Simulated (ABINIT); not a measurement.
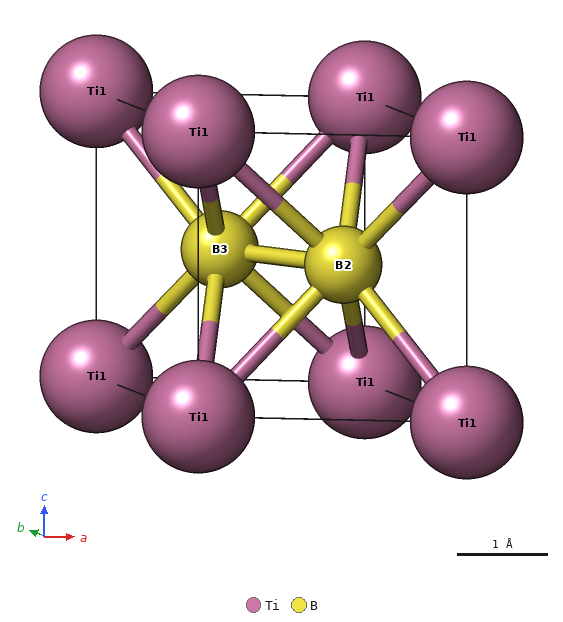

**Figure 1.** The input geometry (ball-and-stick view of the cell of the calculation, seen slightly off an axis; atoms are numbered from 1 in the order of the input). An atom can appear more than once, as a periodic image. Near neighbours in the periodic cell (some may lie outside the picture): Ti has 12 B at 2.38 Å; B has 3 B at 1.75 Å and 6 Ti at 2.38 Å.

# Optical-spectrum calculation of TiB2 (part 1 of 2)

The run: optical-spectrum calculation of TiB2 (3 atoms in the cell). Method and program: Kohn-Sham DFT of a periodic cell, LDA, PseudoDojo NC SR LDA v0.4.1 standard, no spin polarisation (ABINIT 10.8.3).

The structure derives from an entry of the Crystallography Open Database.

Input
```
# Datasets
ndtset 3

# Pseudopotentials
pp_dirpath "./"
pseudos "Ti.upf, B.upf"

# Structure
acell 3.0292 3.0292 3.2284 Angstrom
rprim
     1.0000000000     0.0000000000     0.0000000000
    -0.5000000000     0.8660254038     0.0000000000
     0.0000000000     0.0000000000     1.0000000000
ntypat 2
znucl 22 5
natom 3
typat 1 2 2
xred
            0.0            0.0            0.0
            2/3            1/3            1/2
            1/3            2/3            1/2

# Plane-wave basis
ecut 35.0

# k points
ngkpt 12 12 8
nshiftk 1
shiftk 0.0 0.0 0.5
istwfk *1

# Exchange and correlation
ixc 7

# Bands and occupations
occopt 3
tsmear 0.05 eV

# SCF cycle
nstep 80

# Output
iomode 3
prteig 0
prtebands 0

# Dataset 1: ground state
nband1 13
tolvrs1 1.0e-12
prtden1 1
prtwf1 0
kptopt1 1

# Dataset 2: empty bands at fixed density
iscf2 -3
getden2 1
nband2 25
nbdbuf2 4
tolwfr2 1.0e-12
nstep2 120
prtden2 0
kptopt2 1

# Dataset 3: wave functions and velocity matrix elements in the full zone
optdriver3 8
wfk_task3 "wfk_optics_fullbz"
getwfk3 2
nband3 21
kptopt3 1
prtevk3 1
inclvkb3 2
```

File optic.abi
```
&FILES
 ddkfile_1 = 'runo_DS3_1_EVK.nc',
 ddkfile_2 = 'runo_DS3_2_EVK.nc',
 ddkfile_3 = 'runo_DS3_3_EVK.nc',
 wfkfile = 'runo_DS3_WFK.nc'
/
&PARAMETERS
 broadening = 0.007350,
 domega = 0.002,
 maxomega = 0.8,
 scissor = 0.000000,
 tolerance = 0.002
/
&COMPUTATIONS
 num_lin_comp = 2,
 lin_comp = 11,33,
 num_nonlin_comp = 0
/
```

Launched with:
```bash
abinit run.abi > log 2>&1
optic optic.abi > optic.log 2>&1
```

The program's output
```
.Version 10.8.3 of ABINIT
 DATASET    1 : space group P6/m m m (#191); Bravais hP (primitive hexag.)
================================================================================
 Values of the parameters that define the memory need for DATASET  1.
     intxc =       0    ionmov =       0      iscf =       7    lmnmax =       6
     lnmax =       6     mgfft =      36  mpssoang =       3    mqgrid =    3001
     natom =       3  nloc_mem =       1    nspden =       1   nspinor =       1
    nsppol =       1      nsym =      24    n1xccc =    2501    ntypat =       2
    occopt =       3   xclevel =       1
       mpw =        1732          nfft =       36864          nkpt =          76
================================================================================
================================================================================

 DATASET    2 : space group P6/m m m (#191); Bravais hP (primitive hexag.)
================================================================================
 Values of the parameters that define the memory need for DATASET  2.
     intxc =       0    ionmov =       0      iscf =      -3    lmnmax =       6
     lnmax =       6     mgfft =      36  mpssoang =       3    mqgrid =    3001
     natom =       3  nloc_mem =       1    nspden =       1   nspinor =       1
    nsppol =       1      nsym =      24    n1xccc =    2501    ntypat =       2
    occopt =       3   xclevel =       1
       mpw =        1732          nfft =       36864          nkpt =          76
================================================================================
================================================================================

 DATASET    3 : space group P6/m m m (#191); Bravais hP (primitive hexag.)
================================================================================
 Values of the parameters that define the memory need for DATASET  3.
     intxc =       0    ionmov =       0      iscf =       7    lmnmax =       6
     lnmax =       6     mgfft =      36  mpssoang =       3    mqgrid =    3001
     natom =       3  nloc_mem =       1    nspden =       1   nspinor =       1
    nsppol =       1      nsym =      24    n1xccc =    2501    ntypat =       2
    occopt =       3   xclevel =       1
       mpw =        1732          nfft =       36864          nkpt =          76
================================================================================
================================================================================

--------------------------------------------------------------------------------
------------- Echo of variables that govern the present computation ------------
--------------------------------------------------------------------------------
 -outvars: echo values of preprocessed input variables --------
            acell      5.7243583806E+00  5.7243583806E+00  6.1007918249E+00 Bohr
              amu      4.78800000E+01  1.08110000E+01
             ecut      3.50000000E+01 Hartree
           getden1          0
           getden2          1
           getden3          0
           getwfk1          0
           getwfk2          0
           getwfk3          2
             iscf1          7
             iscf2         -3
             iscf3          7
              ixc           7
           jdtset        1    2    3
                       outvar_i_n : Printing only first  50 k-points.
         kptrlatt       12    0    0      0   12    0      0    0    8
          kptrlen      4.88063346E+01
            natom           3
            nband1         13
            nband2         25
            nband3         21
           nbdbuf1          0
           nbdbuf2          4
           nbdbuf3          0
           ndtset           3
            ngfft          32      32      36
             nkpt          76
            nstep1         80
            nstep2        120
            nstep3         80
             nsym          24
           ntypat           2
                       prtocc : prtvol=0, do not print more k-points.
                       prtocc : prtvol=0, do not print more k-points.
                       prtocc : prtvol=0, do not print more k-points.
           occopt           3
        optdriver1          0
        optdriver2          0
        optdriver3          8
           prtden1          1
           prtden2          0
           prtden3          1
        prtebands           0
           prteig           0
           prtevk1          0
           prtevk2          0
           prtevk3          1
            prtwf1          0
            prtwf2          1
            prtwf3          1
            rprim      1.0000000000E+00  0.0000000000E+00  0.0000000000E+00
                      -5.0000000000E-01  8.6602540380E-01  0.0000000000E+00
                       0.0000000000E+00  0.0000000000E+00  1.0000000000E+00
           shiftk      0.00000000E+00  0.00000000E+00  5.00000000E-01
          spgroup         191
           tolvrs1     1.00000000E-12
           tolvrs2     0.00000000E+00
           tolvrs3     0.00000000E+00
           tolwfr1     0.00000000E+00
           tolwfr2     1.00000000E-12
           tolwfr3     0.00000000E+00
           tsmear      1.83746611E-03 Hartree
            typat      1  2  2
         wfk_task1          0
         wfk_task2          0
         wfk_task3          7
                       outvars : Printing only first  50 k-points.
           xangst      0.0000000000E+00  0.0000000000E+00  0.0000000000E+00
                       1.5146000000E+00  8.7445471773E-01  1.6142000000E+00
                      -5.6051459770E-17  1.7489094355E+00  1.6142000000E+00
            xcart      0.0000000000E+00  0.0000000000E+00  0.0000000000E+00
                       2.8621791903E+00  1.6524799260E+00  3.0503959124E+00
                      -1.0592190792E-16  3.3049598520E+00  3.0503959124E+00
             xred      0.0000000000E+00  0.0000000000E+00  0.0000000000E+00
                       6.6666666667E-01  3.3333333333E-01  5.0000000000E-01
                       3.3333333333E-01  6.6666666667E-01  5.0000000000E-01
            znucl       22.00000    5.00000

================================================================================

 chkinp: Checking input parameters for consistency, jdtset=   1.

 chkinp: Checking input parameters for consistency, jdtset=   2.

 chkinp: Checking input parameters for consistency, jdtset=   3.

================================================================================
== DATASET  1 ==================================================================

--- !DatasetInfo
iteration_state: {dtset: 1, }
dimensions: {natom: 3, nkpt: 76, mband: 13, nsppol: 1, nspinor: 1, nspden: 1, mpw: 1732, }
cutoff_energies: {ecut:  35.0, pawecutdg:  -1.0, }
electrons: {nelect:   1.80000000E+01, charge:   0.00000000E+00, occopt:   3.00000000E+00, tsmear:   1.83746611E-03, }
meta: {optdriver: 0, ionmov: 0, optcell: 0, iscf: 7, paral_kgb: 0, }
...

 Exchange-correlation functional for the present dataset will be:
  LDA: Perdew-Wang 92 LSD fit to Ceperley-Alder data - ixc=7
  J.P.Perdew and Y.Wang, PRB 45, 13244 (1992)

 Real(R)+Recip(G) space primitive vectors, cartesian coordinates (Bohr,Bohr^-1):
 R(1)=  5.7243584  0.0000000  0.0000000  G(1)=  0.1746921  0.1008585  0.0000000
 R(2)= -2.8621792  4.9574398  0.0000000  G(2)=  0.0000000  0.2017170  0.0000000
 R(3)=  0.0000000  0.0000000  6.1007918  G(3)=  0.0000000  0.0000000  0.1639131
 Unit cell volume ucvol=  1.7312926E+02 bohr^3
 Angles (23,13,12)=  9.00000000E+01  9.00000000E+01  1.20000000E+02 degrees

 getcut: wavevector=  0.0000  0.0000  0.0000  ngfft=  32  32  36
         ecut(hartree)=     35.000   => boxcut(ratio)=   2.09906

--- Pseudopotential description ------------------------------------------------
- pspini: atom type   1  psp file is ./Ti.upf
  22.00000  12.00000  180309                  znucl, zion, pspdat
12 -1012 2 -1 1568                            pspcod,pspxc,lmax,lloc,mmax
     nproj     2     2     2

- pspini: atom type   2  psp file is ./B.upf
   5.00000   3.00000  180309                  znucl, zion, pspdat
12 -1012 1 -1 1498                            pspcod,pspxc,lmax,lloc,mmax
     nproj     2     2     0

   3.82158274E+02                                ecore*ucvol(ha*bohr**3)
--------------------------------------------------------------------------------

================================================================================

--- !BeginCycle
iteration_state: {dtset: 1, }
solver: {iscf: 7, nstep: 80, nline: 4, wfoptalg: 0, }
tolerances: {tolvrs: 1.00E-12, }
...

     iter   Etot(hartree)      deltaE(h)  residm     vres2
 ETOT  1  -65.118501457449    -6.512E+01 1.479E-01 1.097E+03
 ETOT  2  -64.476212844558     6.423E-01 3.184E-01 3.762E+03
 ETOT  3  -65.379630324351    -9.034E-01 3.607E-02 2.614E+01
 ETOT  4  -65.385625002382    -5.995E-03 2.682E-02 5.470E+00
 ETOT  5  -65.386686269414    -1.061E-03 6.979E-03 1.085E+00
 ETOT  6  -65.386925764927    -2.395E-04 1.178E-02 2.668E-02
 ETOT  7  -65.386933101403    -7.336E-06 3.150E-03 8.684E-05
 ETOT  8  -65.386933141521    -4.012E-08 2.614E-03 4.719E-05
 ETOT  9  -65.386933151467    -9.946E-09 4.462E-03 2.555E-06
 ETOT 10  -65.386933152089    -6.222E-10 2.683E-03 3.474E-08
 ETOT 11  -65.386933152100    -1.052E-11 4.458E-03 5.205E-10
 ETOT 12  -65.386933152101    -1.620E-12 1.914E-03 9.071E-11
 ETOT 13  -65.386933152101     8.384E-13 4.029E-03 1.441E-11
 ETOT 14  -65.386933152103    -2.174E-12 1.088E-03 1.786E-12
 ETOT 15  -65.386933152101     2.103E-12 2.304E-03 1.106E-14

 At SCF step   15       vres2   =  1.11E-14 < tolvrs=  1.00E-12 =>converged.

 Cartesian components of stress tensor (hartree/bohr^3)
  sigma(1 1)=  3.84888508E-04  sigma(3 2)=  0.00000000E+00
  sigma(2 2)=  3.84888507E-04  sigma(3 1)=  0.00000000E+00
  sigma(3 3)=  4.53112974E-04  sigma(2 1)=  0.00000000E+00
```
